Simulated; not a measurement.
**CaNiN: single-point calculation**

System: CaNiN (6 atoms in the cell).
Method: DFT PBE, scalar-relativistic, plane waves, PAW, no spin polarisation.

The structure derives from an entry of the Crystallography Open Database. It belongs to a series of runs on one base structure; here: no spin polarisation.

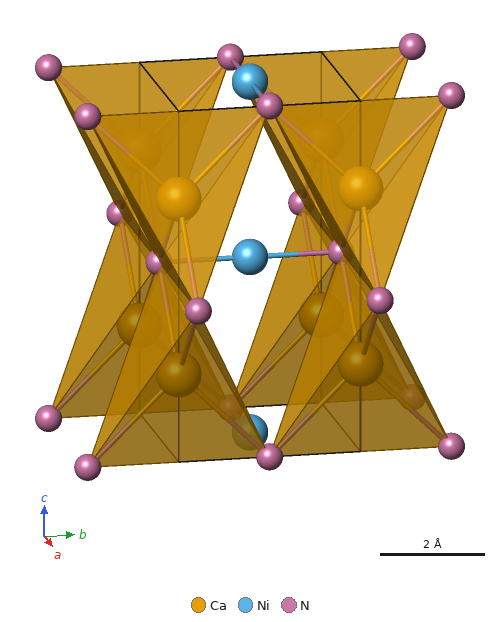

Fig. 1: The input geometry (polyhedral view of the cell of the calculation, seen slightly off an axis; polyhedra are completed across the faces of the cell). An atom can appear more than once, as a periodic image.

## The input
```yaml
crystal:
  lattice:
    - [3.5809, 0.0, 0.0]
    - [0.0, 3.5809, 0.0]
    - [0.0, 0.0, 7.0096]
  atoms:
    - { symbol: Ca, position: [0.0, 0.0, 0.25] }
    - { symbol: Ca, position: [0.0, 0.0, 0.75] }
    - { symbol: Ni, position: [0.5, 0.5, 0.0] }
    - { symbol: Ni, position: [0.5, 0.5, 0.5] }
    - { symbol: "N", position: [0.0, 0.5, 0.0] }
    - { symbol: "N", position: [0.5, 0.0, 0.5] }
basis:
  ecutwfc: 420
kpoints:
  mp_grid: { grid: [10, 10, 6] }
hamiltonian:
  xc: pbe
scf:
  occupations: { method: gaussian, width: 0.1 }
  lower_state_search: "off"
output:
  forces: true
  stress: true
  eigenvalues: true
```

Machine: 1 thread of INTEL XEON PLATINUM @ 2.10GHz (Emerald Rapids), 24 GiB of memory available, shared host.

Launch command:
```bash
dft run input.yaml --threads 1 --pin off --max-ram 2560MiB --backend cpu --events-out ev --progress --plain --runs-dir out
```

## Output
```
Engine: dft, x86_64-unknown-linux-gnu
Pseudopotentials: kind: paw
Pseudopotential: Ca, paw, valence charge 10, recommended cutoff 420 eV (normal), Ca.paw
Pseudopotential: Ni, paw, valence charge 18, recommended cutoff 420 eV (normal), Ni.paw
Pseudopotential: N, paw, valence charge 5, recommended cutoff 420 eV (normal), N.paw
Functional definition: PBE
  parameter kappa = 0.804
  parameter beta = 0.06672455060314922
  exchange = pbe_x(kappa = kappa, mu = beta*pi^2/3)
  correlation = pbe_c(beta = beta)
Crystal: 6 atoms, lattice volume = 89.883 Å³
Basis set: ecut = 420 eV, 1747 PW (Γ), exchange–correlation on 48×48×96 points (8 copies of the dense FFT grid, shifted against one another)
Bands: 40, of which v1, the nominal top of the filled ones, is band 33 counted from 1 (32 counted from 0)
Symmetry: 16 space group operations
Space group: P42/mmc (ITA 131), of the structure as read, at distance tolerance 4.5e-5 Å
k-points: 84 of 600
Non-local potential: Ca, projectors of the file, l = 0: 3, l = 1: 2, l = 2: 2
Non-local potential: Ni, projectors of the file, l = 0: 3, l = 1: 2, l = 2: 3, l = 3: 1
Non-local potential: N, projectors of the file, l = 0: 2, l = 1: 2, l = 2: 1
PAW form: soft (Blöchl's): semilocal exchange-correlation on the pseudo side does not see the compensation charge
PAW one-centre angular grid: Ca, 110 points (default); XC on 64 Gauss nodes
PAW one-centre angular grid: Ni, 590 points (default); XC on 64 Gauss nodes
PAW one-centre angular grid: N, 110 points (default); XC on 64 Gauss nodes
Initial density: superposition of atomic densities (neutral atoms: chi_scale 0, normalization atom), corrected by the library's trained network
Initial wavefunctions: pseudopotential atomic-orbital guess
Functional: x = pbe(κ = 0.804, μ = 0.2195149727645171), c = pbe(β = 0.06672455060314922)
SCF iter   1: F=—  HF=-16085.181260 eV  |F-HF|=—  |Δ(HF+E_count)|=         —  Δρ=4.64e-3  dr2=1.17e-2  ethr=1.77e-3  ⟨swp⟩=8.6  Hψ=15083  notcnv=0  defer=21
preconditioner: auto → Kerker (q_TF=auto, 2.591 Å⁻¹)  [metal: Δε(μ)=0.015 eV  Ē_g=11.444 eV  σ=0.100 eV  W_gap=0.09  n_scr=28 (ndim 8)  ℏωp=26.6 eV  f_vac=0.000  D(μ)=2.43/eV (n_scr^D=16)]
SCF iter   2: F=—  HF=-16085.180370 eV  |F-HF|=—  |Δ(HF+E_count)|=   8.91e-4  Δρ=1.86e-3  dr2=2.01e-3  ethr=1.78e-5  ⟨swp⟩=2.1  Hψ=5903  notcnv=0  defer=25
SCF iter   3: F=—  HF=-16085.180101 eV  |F-HF|=—  |Δ(HF+E_count)|=   2.69e-4  Δρ=9.59e-4  dr2=8.41e-4  ethr=3.04e-6  ⟨swp⟩=2.0  Hψ=4489  notcnv=0  defer=25
SCF iter   4: F=—  HF=-16085.180027 eV  |F-HF|=—  |Δ(HF+E_count)|=   7.40e-5  Δρ=3.01e-4  dr2=1.42e-4  ethr=1.27e-6  ⟨swp⟩=1.3  Hψ=3294  notcnv=0  defer=25
SCF iter   5: F=—  HF=-16085.180005 eV  |F-HF|=—  |Δ(HF+E_count)|=   2.19e-5  Δρ=8.89e-5  dr2=1.03e-5  ethr=2.15e-7  ⟨swp⟩=2.3  Hψ=4390  notcnv=0  defer=25
SCF iter   6: F=—  HF=-16085.179806 eV  |F-HF|=—  |Δ(HF+E_count)|=   1.99e-4  Δρ=3.64e-5  dr2=1.13e-6  ethr=1.56e-8  ⟨swp⟩=2.0  Hψ=4764  notcnv=0  defer=25
SCF iter   7: F=—  HF=-16085.179807 eV  |F-HF|=—  |Δ(HF+E_count)|=   8.65e-8  Δρ=1.35e-5  dr2=1.79e-7  ethr=1.71e-9  ⟨swp⟩=2.0  Hψ=4833  notcnv=0  defer=25
SCF iter   8: F=-16085.179807 eV  HF=-16085.179807 eV  |F-HF|=1.32e-8  |Δ(HF+E_count)|=   1.35e-8  Δρ=4.08e-6  dr2=2.01e-8  ethr=1.52e-10  ⟨swp⟩=9.0  Hψ=14147  notcnv=0
SCF 1 converged in 8 iterations: F = -16085.179807 eV  dr2 = 2.01e-8
  greatest PAW one-centre occupation: 1.000 electrons in one spin orbital (limit 2), on the Ni atom at site 2 (counted from 0), in its partial waves of l = 1
SCF converged after 8 iterations
Free energy (F): -16085.179807 eV
Harris-Foulkes:  -16085.179807 eV  (|F-HF|=1.32e-8)
Internal energy: -16085.167768 eV  (E = F + TS)
E sigma→0 (E₀):  -16085.173787 eV
Entropy (-TS):   -0.012039 eV (-2.006 meV/atom)
Fermi energy:    10.453221 eV
--- Per-component energies (eV) ---
  E_band       = -1041.950498
  E_kinetic    = 1381.182620
  E_local      = -11038.956449  (includes V_loc(G=0)·N_el)
  E_nonlocal   = 1486.564348
  E_hartree    = 4528.114380
  E_xc         = -564.924081
  E_vxc        = -714.664461  (∫ρ·V_xc dr)
  E_paw        = -5227.367660  (= ΣΔE_a)
  E_vpaw       = -1212.317856  (= ΣTr[D̂ρ^β])
  E_aug_tail   = 0.001168  (compensation charges beyond the density's cutoff)
  E_ewald      = -6649.782095
  E_smearing   = -0.012039  (= −TS)
  E_closure    = -0.000000  (closes the sum)
  Σ components = -16085.179807   (vs F -16085.179807, Δ=0.00e0)
--- Forces (eV/Å), atoms counted from 1 ---
  atom   1  Ca    -0.00000000     0.00000000    -0.00000000
  atom   2  Ca     0.00000000     0.00000000     0.00000000
  atom   3  Ni     0.00000000    -0.00000000    -0.00000000
  atom   4  Ni     0.00000000    -0.00000000    -0.00000000
  atom   5  N      0.00000000    -0.00000000     0.00000000
  atom   6  N      0.00000000    -0.00000000    -0.00000000
  max |Σ_I F_I| component: 3.18e-28 eV/Å
--- Stress (GPa, compression-positive) ---
       -1.847474       0.000000      -0.000000
        0.000000      -1.847474      -0.000000
       -0.000000      -0.000000       0.431205
  P = ⅓ Tr σ = -1.0879 GPa (-10.879 kbar)
--- Band table (eV; the first three rows and the last of 84) ---
  k-point 0: bands = ["-92.9379", "-92.9379", "-53.9152", "-53.9152", "-53.0417", "-53.0416", "-53.0416", "-53.0403", "-29.6821", "-29.6585", "-10.9964", "-10.6865", "-10.6865", "-10.6522", "-10.6522", "-10.6069", "-4.4417", "-3.9499", "5.9936", "6.7971", "7.2297", "7.2297", "7.6005", "7.8740", "7.8740", "7.9369", "8.3525", "8.3525", "8.4003", "8.4640", "8.4661", "9.0184", "9.0184", "9.2531", "11.8520", "12.2020", "13.0875", "13.6184", "14.2428", "16.0766"]
  k-point 1: bands = ["-92.9379", "-92.9379", "-53.9152", "-53.9152", "-53.0417", "-53.0416", "-53.0416", "-53.0404", "-29.6805", "-29.6601", "-10.9719", "-10.6844", "-10.6844", "-10.6543", "-10.6543", "-10.6347", "-4.4073", "-3.9816", "6.0077", "6.6436", "7.2423", "7.2423", "7.7777", "7.8585", "7.8585", "7.9787", "8.3563", "8.3563", "8.4045", "8.4597", "8.4848", "9.0167", "9.0167", "9.2007", "11.8922", "12.2618", "12.9326", "13.4870", "14.3535", "15.9598"]
  k-point 2: bands = ["-92.9379", "-92.9379", "-53.9152", "-53.9152", "-53.0416", "-53.0416", "-53.0414", "-53.0407", "-29.6762", "-29.6644", "-10.9038", "-10.7093", "-10.6789", "-10.6789", "-10.6598", "-10.6598", "-4.3145", "-4.0690", "6.0639", "6.3910", "7.2690", "7.2690", "7.8258", "7.8258", "8.0424", "8.0693", "8.3637", "8.3637", "8.4161", "8.4479", "8.5764", "9.0133", "9.0133", "9.0434", "12.0208", "12.4377", "12.6035", "13.1521", "14.6963", "15.8007"]
  k-point 83: bands = ["-92.9378", "-92.9378", "-53.9157", "-53.9157", "-53.0424", "-53.0424", "-53.0408", "-53.0408", "-29.6370", "-29.6370", "-10.9086", "-10.9086", "-10.8567", "-10.8567", "-10.6885", "-10.6885", "-3.2445", "-3.2445", "3.9140", "3.9140", "5.6771", "5.6771", "6.0312", "6.0312", "8.4141", "8.4141", "8.7749", "8.7749", "9.4517", "9.4517", "10.7249", "10.7249", "10.7804", "10.7804", "11.1266", "11.1266", "13.4464", "13.4464", "15.7352", "15.7352"]
```

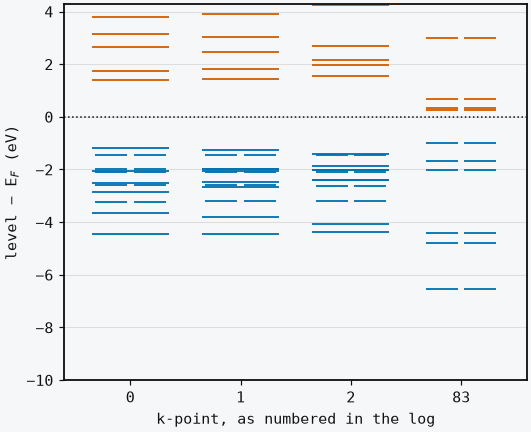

Fig. 2: Kohn–Sham levels near the Fermi level (dotted) at the few k-points that the log prints; levels within 0.02 eV of each other stand side by side. The system is metallic on the full mesh.

## Summary

```json
{"quantity": "outcome", "value": "converged"}
{"quantity": "space group (tolerance 0.01 Å)", "value": "P4₂/mmc (131)"}
{"quantity": "electrons treated", "value": "66"}
{"quantity": "free energy", "value": "−16085.1798 eV"}
{"quantity": "Fermi energy", "value": "10.453 eV"}
{"quantity": "gap on the k-point mesh", "value": "none (metallic)"}
{"quantity": "pressure", "value": "−1.09 GPa"}
{"quantity": "largest force (length of the vector)", "value": "under 0.001 eV/Å"}
{"quantity": "wall time", "value": "8.7 s"}
{"quantity": "peak memory", "value": "0.52 GiB"}
```

## Remarks

The run has no spin polarisation, so a magnetic state may lie lower.
